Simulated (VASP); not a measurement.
# Bands of Cs₂InAgCl₆ along high-symmetry lines

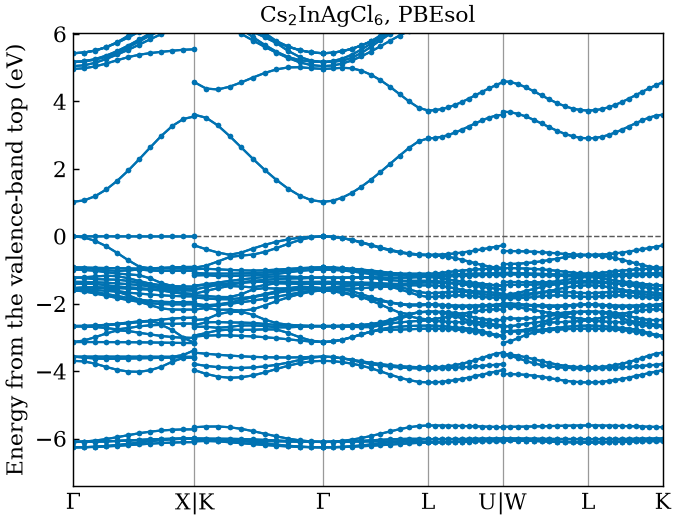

Cs₂InAgCl₆, cubic, space group Fm3̄m (No. 225), a = 10.469 Å. These bands were calculated in VASP with the PBEsol functional and spin–orbit coupling (3 × 3 × 3 k-points). Dots are the computed points. Zero is the top of the valence band.

Both band edges lie at Γ on this path. The smallest gap on the path, 1.02 eV, is a vertical one to within 0.01 eV. The top valence bands (19 of them) reach down to −3.2 eV. A gap of 0.2 eV parts them from the next set. PBEsol as a rule gives too small a gap, so the measured one is probably larger.

```
point  highest filled (eV)  lowest empty (eV)  difference (eV)
    Γ                 0.00               1.02             1.02
    X                 0.00               3.56             3.56
    K                −0.27               3.61             3.88
    L                −0.55               2.91             3.45
    U                −0.27               3.61             3.88
    W                −0.44               3.70             4.14
```

The run (VASP, SCF and bands, PBEsol, spin-orbit, Cs2InAgCl6, 10 atoms, k-mesh 3×3×3, cutoff 400 eV) took 4.3 min on 8 MPI ranks of AMD EPYC 9R45 (Zen 5), shared host.
